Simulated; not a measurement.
## Run report: Al₂Cu, single-point calculation

The run: single-point calculation of Al₂Cu (P4/mmm, 3 atoms in the cell). Method and program: DFT PBEsol, scalar-relativistic, plane waves, PAW, no spin polarisation.

The structure derives from a Materials Project entry. Figures and captions count atoms from 1; the log counts them from 0 in places.

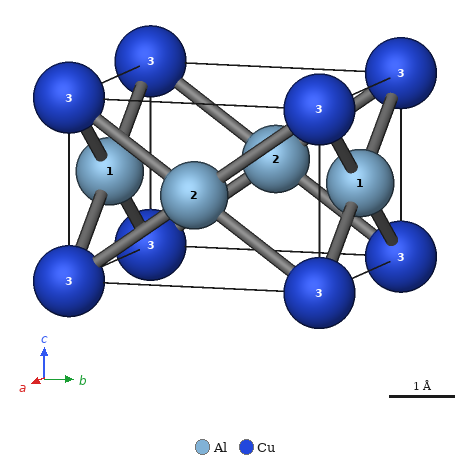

The structure as given in the input (ball-and-stick view of the cell of the calculation, seen slightly off an axis; atoms are numbered from 1 in the order of the input). An atom can appear more than once, as a periodic image.

## Input
```yaml
crystal:
  lattice:
    - [4.105182, 0.0, 0.0]
    - [0.0, 4.105182, 0.0]
    - [0.0, 0.0, 2.891313]
  atoms:
    - { symbol: Al, position: [0.5, 0.0, 0.5] }
    - { symbol: Al, position: [0.0, 0.5, 0.5] }
    - { symbol: Cu, position: [0.0, 0.0, 0.0] }
basis:
  ecutwfc: 420
kpoints:
  mp_grid: { grid: [4, 4, 6] }
hamiltonian:
  xc: pbesol
scf:
  occupations: { method: gaussian, width: 0.1 }
output:
  forces: true
  stress: true
  eigenvalues: true
```

Machine: 2 threads of Intel Xeon @ 2.70GHz, 189 GiB of memory available, shared host.

Launched with:
```bash
dft run input.yaml --threads 2 --pin off --max-ram 5120MiB --backend cpu --events-out ev --progress --plain --runs-dir out
```

## Log
```
Engine: dft, x86_64-unknown-linux-gnu
Pseudopotentials: kind: paw
Pseudopotential: Al, paw, valence charge 3, recommended cutoff 420 eV (normal), Al.paw
Pseudopotential: Cu, paw, valence charge 19, recommended cutoff 420 eV (normal), Cu.paw
Functional definition: PBEsol
  exchange = pbesol_x
  correlation = pbesol_c
Crystal: 3 atoms, lattice volume = 48.726 Å³
Basis set: ecut = 420 eV, 945 PW (Γ), exchange–correlation on 60×60×40 points (8 copies of the dense FFT grid, shifted against one another)
Bands: 17, of which v1, the nominal top of the filled ones, is band 13 counted from 1 (12 counted from 0)
Symmetry: 16 space group operations
Space group: P4/mmm (ITA 123), of the structure as read, at distance tolerance 3.7e-5 Å
k-points: 24 of 96
Non-local potential: Al, projectors of the file, l = 0: 2, l = 1: 2, l = 2: 1
Non-local potential: Cu, projectors of the file, l = 0: 3, l = 1: 2, l = 2: 3, l = 3: 1
PAW form: soft (Blöchl's): semilocal exchange-correlation on the pseudo side does not see the compensation charge
PAW frozen core: Al, regenerated for the run's functional, and the local potential with it (the file was generated under x = pbe(κ = 0.804, μ = 0.2195149727645171), c = pbe(β = 0.06672455060314922))
PAW frozen core: Cu, regenerated for the run's functional, and the local potential with it (the file was generated under x = pbe(κ = 0.804, μ = 0.2195149727645171), c = pbe(β = 0.06672455060314922))
PAW one-centre angular grid: Al, 110 points (default); XC on 64 Gauss nodes
PAW one-centre angular grid: Cu, 590 points (default); XC on 64 Gauss nodes
Initial density: superposition of atomic densities (neutral atoms: chi_scale 0, normalization atom), corrected by the library's trained network
Initial wavefunctions: pseudopotential atomic-orbital guess
Functional: x = pbesol(κ = 0.804, μ = 0.12345679012345678), c = pbesol(β = 0.046)
SCF iter   1: F=—  HF=-7637.928168 eV  |F-HF|=—  |Δ(HF+E_count)|=         —  Δρ=1.43e-2  dr2=6.42e-2  ethr=1.77e-3  ⟨swp⟩=5.3  Hψ=2061  notcnv=0
preconditioner: auto → none  [insulator: Δε(μ)=0.160 eV  Ē_g=8.015 eV  σ=0.100 eV  W_gap=0.56  n_scr=10 (ndim 8)  ℏωp=21.9 eV  f_vac=0.000  D(μ)=0.40/eV (n_scr^D=0)  ε∞_Penn≈8.5]
SCF iter   2: F=—  HF=-7637.917390 eV  |F-HF|=—  |Δ(HF+E_count)|=   1.08e-2  Δρ=1.71e-3  dr2=9.79e-4  ethr=2.57e-4  ⟨swp⟩=2.0  Hψ=826  notcnv=0  defer=3
SCF iter   3: F=—  HF=-7637.916710 eV  |F-HF|=—  |Δ(HF+E_count)|=   6.80e-4  Δρ=9.99e-4  dr2=3.31e-4  ethr=3.91e-6  ⟨swp⟩=2.1  Hψ=673  notcnv=0  defer=3
SCF iter   4: F=—  HF=-7637.916670 eV  |F-HF|=—  |Δ(HF+E_count)|=   4.00e-5  Δρ=2.23e-4  dr2=1.93e-5  ethr=1.32e-6  ⟨swp⟩=1.0  Hψ=401  notcnv=0  defer=3
SCF iter   5: F=—  HF=-7637.916694 eV  |F-HF|=—  |Δ(HF+E_count)|=   2.41e-5  Δρ=2.69e-5  dr2=2.26e-7  ethr=7.73e-8  ⟨swp⟩=1.9  Hψ=477  notcnv=0  defer=3
SCF iter   6: F=-7637.916694 eV  HF=-7637.916694 eV  |F-HF|=7.19e-10  |Δ(HF+E_count)|=   3.05e-8  Δρ=2.31e-6  dr2=2.12e-9  ethr=4.00e-10  ⟨swp⟩=5.3  Hψ=1539  notcnv=0
SCF 1 converged in 6 iterations: F = -7637.916694 eV  dr2 = 2.12e-9
  greatest PAW one-centre occupation: 1.000 electrons in one spin orbital (limit 2), on the Cu atom at site 2 (counted from 0), in its partial waves of l = 0
```

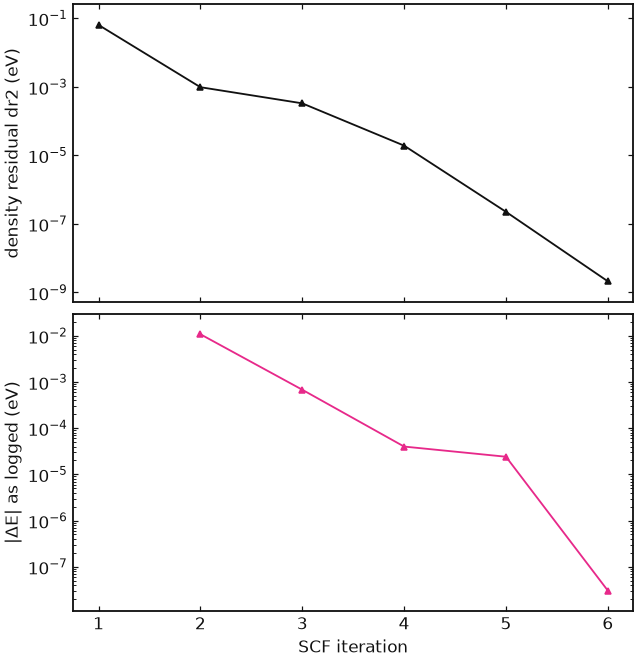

Convergence of the self-consistent field: density residual dr2 and size of the energy change against the SCF iteration. The residual falls at every step.

```
SCF converged after 6 iterations
Free energy (F): -7637.916694 eV
Harris-Foulkes:  -7637.916694 eV  (|F-HF|=7.19e-10)
Internal energy: -7637.915005 eV  (E = F + TS)
E sigma→0 (E₀):  -7637.915850 eV
Entropy (-TS):   -0.001688 eV (-0.563 meV/atom)
Fermi energy:    9.210420 eV
--- Per-component energies (eV) ---
  E_band       = -498.960556
  E_kinetic    = 345.395421
  E_local      = -6178.769501  (includes V_loc(G=0)·N_el)
  E_nonlocal   = 407.148968
  E_hartree    = 2775.394551
  E_xc         = -168.098347
  E_vxc        = -174.134207  (∫ρ·V_xc dr)
  E_paw        = -2531.750598  (= ΣΔE_a)
  E_vpaw       = -449.388170  (= ΣTr[D̂ρ^β])
  E_aug_tail   = 0.000235  (compensation charges beyond the density's cutoff)
  E_ewald      = -2287.480215
  E_core_change = 0.244480  (= ΣΔE_core)
  E_smearing   = -0.001688  (= −TS)
  E_closure    = 0.000000  (closes the sum)
  Σ components = -7637.916694   (vs F -7637.916694, Δ=0.00e0)
--- Forces (eV/Å), atoms counted from 1 ---
  atom   1  Al    -0.00000000    -0.00000000     0.00000000
  atom   2  Al     0.00000000     0.00000000     0.00000000
  atom   3  Cu    -0.00000000     0.00000000     0.00000000
  max |Σ_I F_I| component: 1.36e-30 eV/Å
--- Stress (GPa, compression-positive) ---
       -3.337078       0.000000       0.000000
        0.000000      -3.337078       0.000000
        0.000000       0.000000      -0.488384
  P = ⅓ Tr σ = -2.3875 GPa (-23.875 kbar)
--- Band table (eV; the first three rows and the last of 24) ---
  k-point 0: bands = ["-104.4952", "-62.0134", "-62.0134", "-61.9800", "-1.2934", "3.8361", "4.3613", "5.0142", "5.2131", "5.2131", "6.8667", "6.8667", "9.1747", "10.1051", "15.1699", "15.3970", "15.3970"]
  k-point 1: bands = ["-104.4950", "-62.0132", "-62.0132", "-61.9831", "-0.7916", "3.9966", "4.5313", "4.8391", "4.8391", "5.0591", "7.6553", "7.6553", "9.4585", "10.3710", "11.2852", "15.8230", "15.8230"]
  k-point 2: bands = ["-104.4946", "-62.0127", "-62.0127", "-61.9895", "0.6751", "4.3226", "4.3957", "4.3957", "4.6328", "5.1494", "7.4811", "9.4004", "9.4004", "10.4024", "11.4266", "15.0193", "15.0193"]
  k-point 23: bands = ["-104.4945", "-62.0125", "-62.0125", "-61.9926", "3.6943", "3.6943", "4.9507", "5.0096", "5.3549", "5.7450", "6.9787", "6.9787", "8.3107", "8.3596", "9.1839", "9.1839", "11.6313"]
```

## Key numbers

- outcome: converged
- space group (tolerance 0.01 Å): P4/mmm (123)
- electrons treated: 25
- free energy: −7637.9167 eV
- Fermi energy: 9.210 eV
- gap on the k-point mesh: none (metallic)
- pressure: −2.39 GPa
- largest force (length of the vector): under 0.001 eV/Å
- wall time: 0.98 s (CPU time 1.5 s)
- peak memory: 0.33 GiB
